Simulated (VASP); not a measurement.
# A VASP study of Germanium (PBEsol): structure first, properties next, part 2 of 2

What structure and properties does PBEsol give Germanium, and how near are they to the measured ones? The start is a cell from a database of measured crystal structures.

VASP 6.6.1, plane waves and PAW; the level of theory is named at each step.

So far. Step 6 (Zone-centre phonons (PBEsol)): The three acoustic modes come out at zero, and all others are real. By the characters of their eigenvectors the optical modes sort into (cm⁻¹) Raman active: T2g 283. With a centre of inversion no mode is active in both. Step 8 (Core-level energies (PBEsol)): Atoms of one element give levels within 0.1 eV of each other. The relaxed cell has a = 5.664 Å (conventional setting).

## 9. Bands along the symmetry lines (PBEsol + SOC)

This step: PBEsol, spin-orbit coupling; plane waves and PAW (Ge_d) (VASP 6.6.1).

Levels along the symmetry lines show where the bands peak and cross; KPOINTS_OPT computes them in the converged potential. Spin-orbit coupling needs spinors and the noncollinear program, where each band holds one electron.

Contents of INCAR:

```
SYSTEM = Ge
PREC = Accurate
ENCUT = 410
EDIFF = 1E-06
NELM = 100
ISMEAR = 0
SIGMA = 0.05
LREAL = .FALSE.
ALGO = Normal
GGA = PS
LNONCOLLINEAR = .TRUE.
MAGMOM = 0 0 0 0 0 0
NBANDS = 40
GGA_COMPAT = .FALSE.
LASPH = .TRUE.
LSORBIT = .TRUE.
LORBIT = 11
LWAVE = .FALSE.
LCHARG = .FALSE.
KPAR = 2
```

Contents of POSCAR:

```
Ge
1.0
    0.0000000000      2.8320545834      2.8320545834
    2.8320545834      0.0000000000      2.8320545834
    2.8320545834      2.8320545834      0.0000000000
Ge
2
Direct
    0.0000000000      0.0000000000      0.0000000000
    0.2500000000      0.2500000000      0.2500000000
```

Contents of KPOINTS:

```
Automatic mesh
0
Gamma
6 6 6
0 0 0
```

Contents of KPOINTS_OPT:

```
Line mode
16
Line-mode
Reciprocal
  0.00000000   0.00000000   0.00000000 GAMMA
  0.50000000   0.00000000   0.50000000 X

  0.50000000   0.00000000   0.50000000 X
  0.50000000   0.25000000   0.75000000 W

  0.50000000   0.25000000   0.75000000 W
  0.37500000   0.37500000   0.75000000 K

  0.37500000   0.37500000   0.75000000 K
  0.00000000   0.00000000   0.00000000 GAMMA

  0.00000000   0.00000000   0.00000000 GAMMA
  0.50000000   0.50000000   0.50000000 L

  0.50000000   0.50000000   0.50000000 L
  0.62500000   0.25000000   0.62500000 U

  0.62500000   0.25000000   0.62500000 U
  0.50000000   0.25000000   0.75000000 W

  0.50000000   0.25000000   0.75000000 W
  0.50000000   0.50000000   0.50000000 L

  0.50000000   0.50000000   0.50000000 L
  0.37500000   0.37500000   0.75000000 K

  0.62500000   0.25000000   0.62500000 U
  0.50000000   0.00000000   0.50000000 X
```

The projector-augmented-wave data sets are Ge_d (PBE family, release 64).

Run with:

```sh
$ mpirun -np 2 vasp_ncl
```

Run time: 2.4 min. Hardware: 2 MPI ranks of Intel Xeon Platinum 8259CL at 2.50GHz (Skylake/Cascade Lake), shared host; peak memory 0.52 GiB; 4.7 min of CPU time.

LASPH is switched on together with spin-orbit coupling, so the change from the scalar run holds both.

This step gave:

```
bands                   : 40
irreducible k-points    : 16
free energy (TOTEN)     : -9.846 eV
energy at zero smearing : -9.846 eV
Fermi energy            : 4.909 eV
pressure                : 0.08587 GPa
```

On-site spin-orbit energy by atom:

```
atom  on-site spin-orbit energy (eV)
 Ge1                         -0.0188
 Ge2                         -0.0188
```

Electronic bands along the path, in eV, zero at the Fermi level; # counts the bands kept:

| point | #3 | #4 | #5 | #6 | #7 | #8 | #9 | #10 |
| --- | --- | --- | --- | --- | --- | --- | --- | --- |
| Γ | -0.27 | -0.27 | -0.11 | -0.11 | 0.03 | 0.03 | 0.03 | 0.03 |
| X | -8.96 | -8.96 | -3.15 | -3.15 | -3.15 | -3.15 | 0.60 | 0.60 |
| W | -8.85 | -8.85 | -4.03 | -4.03 | -3.96 | -3.96 | 4.13 | 4.13 |
| K | -8.37 | -8.37 | -4.43 | -4.43 | -2.71 | -2.71 | 1.01 | 1.01 |
| Γ | -0.27 | -0.27 | -0.11 | -0.11 | 0.03 | 0.03 | 0.03 | 0.03 |
| L | -7.68 | -7.68 | -1.57 | -1.57 | -1.39 | -1.39 | 0.04 | 0.04 |
| U | -8.37 | -8.37 | -4.43 | -4.43 | -2.71 | -2.71 | 1.01 | 1.01 |
| W | -8.85 | -8.85 | -4.03 | -4.03 | -3.96 | -3.96 | 4.13 | 4.13 |
| L | -7.68 | -7.68 | -1.57 | -1.57 | -1.39 | -1.39 | 0.04 | 0.04 |
| K | -8.37 | -8.37 | -4.43 | -4.43 | -2.71 | -2.71 | 1.01 | 1.01 |
| jump to U | -8.37 | -8.37 | -4.43 | -4.43 | -2.71 | -2.71 | 1.01 | 1.01 |
| X | -8.96 | -8.96 | -3.15 | -3.15 | -3.15 | -3.15 | 0.60 | 0.60 |

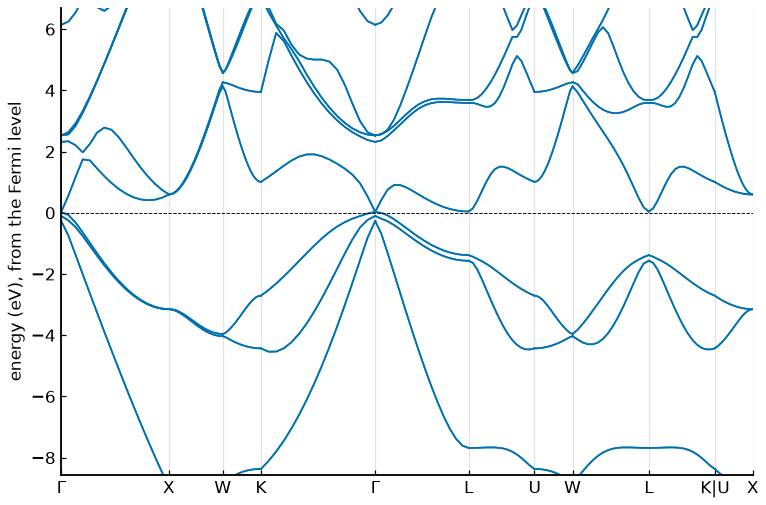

Electronic bands along the path.

There is no gap at this level: valence and conduction bands touch or overlap by little.

## 10. Starting orbitals for the hybrid

This step: PBEsol; plane waves and PAW (Ge_d) (VASP 6.6.1).

A hybrid converges badly from random orbitals, so a cheap semilocal run writes a WAVECAR on the same mesh first.

Contents of INCAR:

```
SYSTEM = Ge
PREC = Accurate
ENCUT = 410
EDIFF = 1E-05
NELM = 100
ISMEAR = 0
SIGMA = 0.05
LREAL = .FALSE.
ALGO = Normal
GGA = PS
NBANDS = 20
LORBIT = 11
LWAVE = .TRUE.
LCHARG = .FALSE.
KPAR = 2
```

POSCAR is that of step 9.

Contents of KPOINTS:

```
Automatic mesh
0
Gamma
4 4 4
0 0 0
```

Run with:

```sh
$ mpirun -np 2 vasp_std
```

The job ended after 3.8 s (2 MPI ranks; peak memory 0.27 GiB; 5.3 s of CPU time).

This step gave:

* SCF cycles: 11
* bands: 20
* irreducible k-points: 8
* free energy (TOTEN): -9.609 eV
* energy at zero smearing: -9.608 eV
* Fermi energy: 4.891 eV
* pressure: 0.6580 GPa

The run ends at a pressure of 0.66 GPa.

## 11. Bands along the symmetry lines (HSE06)

This step: HSE06; plane waves and PAW (Ge_d) (VASP 6.6.1).

HSE06 mixes in a quarter of exact exchange at short range, at far higher cost; in semiconductors this cures much of the gap error, while metals seldom gain.

Contents of INCAR:

```
SYSTEM = Ge
PREC = Accurate
ENCUT = 410
EDIFF = 1E-06
NELM = 100
ISMEAR = 0
SIGMA = 0.05
LREAL = .FALSE.
ALGO = Normal
LHFCALC = .TRUE.
AEXX = 0.25
GGA = PE
HFSCREEN = 0.2
LASPH = .TRUE.
NBANDS = 20
PRECFOCK = Fast
LORBIT = 11
LWAVE = .FALSE.
LCHARG = .FALSE.
KPAR = 2
```

POSCAR is that of step 10.

KPOINTS is that of step 10.

Changes to KPOINTS_OPT since step 9:

```diff
@@ -1,3 +1,3 @@
 Line mode
-16
+6
 Line-mode
```

The WAVECAR or CHGCAR of an earlier step is read.

Run with:

```sh
$ mpirun -np 2 vasp_std
```

Elapsed: 12 min, on 2 MPI ranks; peak memory 0.49 GiB; 23 min of CPU time.

The k-mesh is coarse for exact exchange; levels may shift by about 0.1 eV on a finer one. Spin-orbit coupling is off here; it would split degenerate levels, and it lifts a valence top of Ge p states by about 0.1 eV.

This step gave:

- free energy (TOTEN): -10.49 eV
- Fermi energy: 4.907 eV
- metallic: no
- least gap on mesh and path: 0.8867 eV
- least direct gap on mesh and path: 0.9490 eV
- valence top at k: 0, 0, 0
- conduction bottom at k: 0.5, 0, 0
- least direct gap at k: 0, 0, 0

Electronic bands along the path, in eV, zero at the valence-band top; v1 is the highest filled band, c1 the lowest empty one:

```
    point     v3     v2     v1    c1    c2     c3     c4
        Γ   0.00   0.00   0.00  0.95  3.27   3.27   3.27
        X  -9.67  -3.33  -3.33  1.34  1.34  10.82  10.82
        W  -9.56  -4.20  -4.20  5.26  5.26   5.46   5.46
        K  -9.01  -4.67  -2.85  1.78  4.90   8.33   8.47
        Γ   0.00   0.00   0.00  0.95  3.27   3.27   3.27
        L  -8.25  -1.51  -1.51  0.89  4.50   4.50   7.98
        U  -9.01  -4.67  -2.85  1.78  4.90   8.33   8.47
        W  -9.56  -4.20  -4.20  5.26  5.26   5.46   5.46
        L  -8.25  -1.51  -1.51  0.89  4.50   4.50   7.98
        K  -9.01  -4.67  -2.85  1.78  4.90   8.33   8.47
jump to U  -9.01  -4.67  -2.85  1.78  4.90   8.33   8.47
        X  -9.67  -3.33  -3.33  1.34  1.34  10.82  10.82
```

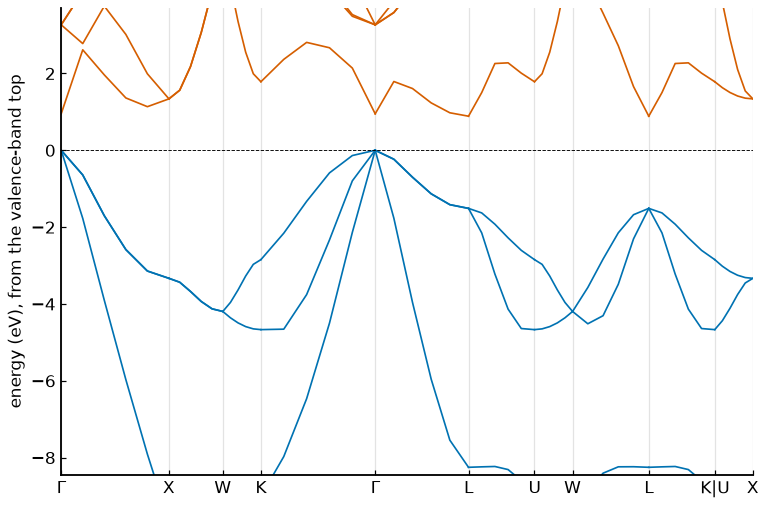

Electronic bands along the path; lines of filled and empty bands in two colours.

The gap is 0.89 eV, indirect, from Γ to L.

## 12. Band structure (TB-mBJ)

This step: TB-mBJ; plane waves and PAW (Ge_d) (VASP 6.6.1).

Levels along the symmetry lines show where the bands peak and cross; KPOINTS_OPT computes them in the converged potential. TB-mBJ is a local potential fitted to gaps: it costs far less than a hybrid but gives no energy.

Contents of INCAR:

```
SYSTEM = Ge
PREC = Accurate
ENCUT = 410
EDIFF = 1E-06
NELM = 150
ISMEAR = 0
SIGMA = 0.05
LREAL = .FALSE.
ALGO = Normal
METAGGA = MBJ
LASPH = .TRUE.
NBANDS = 26
LORBIT = 11
LWAVE = .FALSE.
LCHARG = .FALSE.
KPAR = 2
```

POSCAR is that of step 11.

Contents of KPOINTS:

```
Automatic mesh
0
Gamma
7 7 7
0 0 0
```

Changes to KPOINTS_OPT since step 11:

```diff
@@ -1,3 +1,3 @@
 Line mode
-6
+16
 Line-mode
```

Run with:

```sh
$ mpirun -np 2 vasp_std
```

The job ended after 70 s (2 MPI ranks; peak memory 0.33 GiB; 2.3 min of CPU time).

This functional is a potential without an energy, so its energies, forces and stress mean nothing and are not read.

This step gave:

```yaml
scf_cycles: 40
bands: 26
irreducible_k_points: 20
fermi_energy: 5.345 eV
least_gap_on_mesh_and_path: 0.7099 eV
least_direct_gap_on_mesh_and_path: 0.7321 eV
conduction_bottom_at_k: 0.5, 0.5, 0.5
```

Electronic bands along the path, in eV, zero at the valence-band top; v1 is the highest filled band, c1 the lowest empty one:

```
    point      v4     v3     v2     v1    c1    c2     c3     c4
        Γ  -12.59   0.00   0.00   0.00  0.73  2.82   2.82   2.82
        X   -8.69  -8.69  -2.98  -2.98  1.22  1.23  10.00  10.01
        W   -8.60  -8.60  -3.73  -3.72  4.71  4.71   5.06   5.06
        K   -9.17  -8.10  -4.13  -2.55  1.61  4.46   7.70   7.70
        Γ  -12.59   0.00   0.00   0.00  0.73  2.82   2.82   2.82
        L  -10.51  -7.36  -1.36  -1.36  0.71  4.02   4.02   7.76
        U   -9.17  -8.10  -4.13  -2.55  1.61  4.46   7.70   7.70
        W   -8.60  -8.60  -3.73  -3.72  4.71  4.71   5.06   5.06
        L  -10.51  -7.36  -1.36  -1.36  0.71  4.02   4.02   7.76
        K   -9.17  -8.10  -4.13  -2.55  1.61  4.46   7.70   7.70
jump to U   -9.17  -8.10  -4.13  -2.55  1.61  4.46   7.70   7.70
        X   -8.69  -8.69  -2.98  -2.98  1.22  1.23  10.00  10.01
```

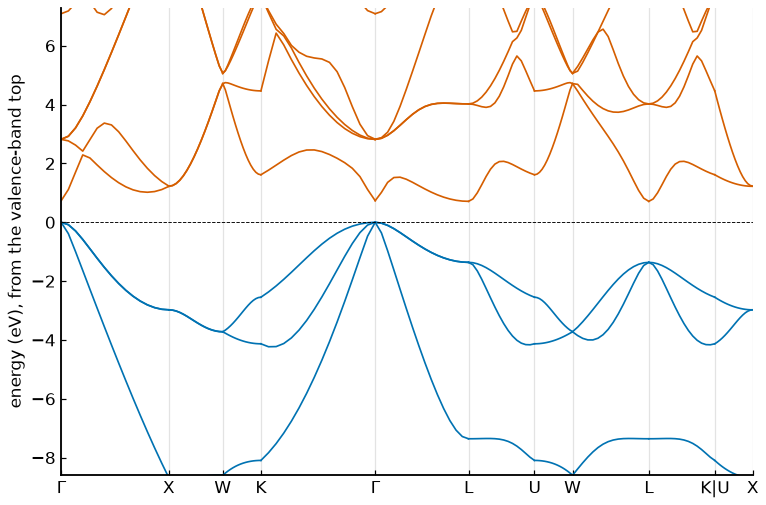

Electronic bands along the path; lines of filled and empty bands in two colours.

The gap moves by -0.18 eV against HSE06, which ran on another mesh.

## 13. Results

| Property | Result |
| --- | --- |
| relaxed volume | 22.71 Å³/atom |
| relaxed conventional cell a, b, c | 5.664, 5.664, 5.664 Å |
| space group after relaxing, within 0.02 Å | Fd-3m (No. 227) |
| band gap | none; the bands touch or overlap by little |
| DOS at the Fermi level | 1.5e-4 states/eV/cell |
| highest zone-centre mode | 283 cm⁻¹ |
| shallowest level of the frozen cores | Ge1 3p, 110.9 eV deep |
| band gap (PBEsol + SOC) | none; the bands touch or overlap by little |
| band gap (HSE06) | 0.887 eV, indirect (least direct gap of that run 0.949 eV) |
| band gap (TB-mBJ) | 0.710 eV, indirect (least direct gap of that run 0.732 eV) |

What this shows: With PBEsol, Germanium relaxes to 22.71 Å³/atom in space group Fd-3m (held by the symmetry of the run) and has valence and conduction bands that touch or overlap by little (a semimetal, or a small gap that this level closes) (HSE06 opens 0.887 eV) (TB-mBJ opens 0.710 eV). Against the listed cell the volume lies +0.3 %. Zone-centre phonons (PBEsol): The highest mode in this list at Γ lies at 282.6 cm⁻¹. Bands along the symmetry lines (PBEsol + SOC): Of the bands kept, 2 cross the Fermi level on this path (spinor bands, one electron each). Bands along the symmetry lines (HSE06): The path shows an indirect gap of 0.89 eV (valence top at Γ, conduction bottom at L). The least direct gap is 0.95 eV. Band structure (TB-mBJ): The path shows an indirect gap of 0.71 eV (valence top at Γ, conduction bottom at L). The least direct gap is 0.73 eV. The other levels ran on the cell relaxed with PBEsol, and without spin-orbit coupling unless named. LASPH was switched on together with spin-orbit coupling, so shifts put down to the coupling hold both changes. Modes at Γ alone can't show that the crystal is stable at other wave vectors, and the LO-TO splitting is not included. No search among competing phases was made. All values are for a static lattice at zero temperature.

Comparison with the measured values:

| quantity | measured | PBEsol | HSE06 | TB-mBJ |
| --- | --- | --- | --- | --- |
| lattice constant a (Å) | 5.658 | 5.664 (+0.1 %) | - | - |
| band gap (direct gap) (eV) | 0.807 | - | 0.95 (+0.14 eV) | 0.73 (-0.07 eV) |
| Raman mode, Ge-Ge optical phonon peak … (cm⁻¹) | 300 | 283 (-5.8 %) | - | - |

Measured values from pmc:9151678 (2022), arxiv:2109.02782 (2021) and pmc:9440008 (2022).

How well it matches: The lattice constant a is off by +0.1 %: good agreement. For the band gap, of the levels listed nearest comes TB-mBJ (-0.07 eV, good agreement) and farthest HSE06 (+0.14 eV, good agreement). An optical gap can lie under the band gap by the exciton's binding. Zero-point and thermal motion shift the measured gap. The Raman mode is off by -5.8 %: fair agreement. The grades are ours: good and fair within 0.7 and 1.5 % for the lattice constant a and 3 and 7 % for the Raman mode. Zero-point motion and thermal expansion are not in the computed lattice constants and Raman mode.

[Lines on the potential files, build, host, timing and source positions are cut from VASP's logs without a mark.]

[Logs are printed without paths, hosts, clocks, repeated set-up lines and the standing remarks that a program may print on its own settings, such as how far it seeks lower states.]

[Hosts, paths, dates, database ids (printed as entryN), source tags and the programs' standing remarks are cut or masked in the printed files.]

[A measured line is paired with the nearest computed mode of its activity, which favours agreement.]

[In band tables of VASP the shares of atoms and orbitals are scaled to a sum of 1 inside the atoms' spheres.]
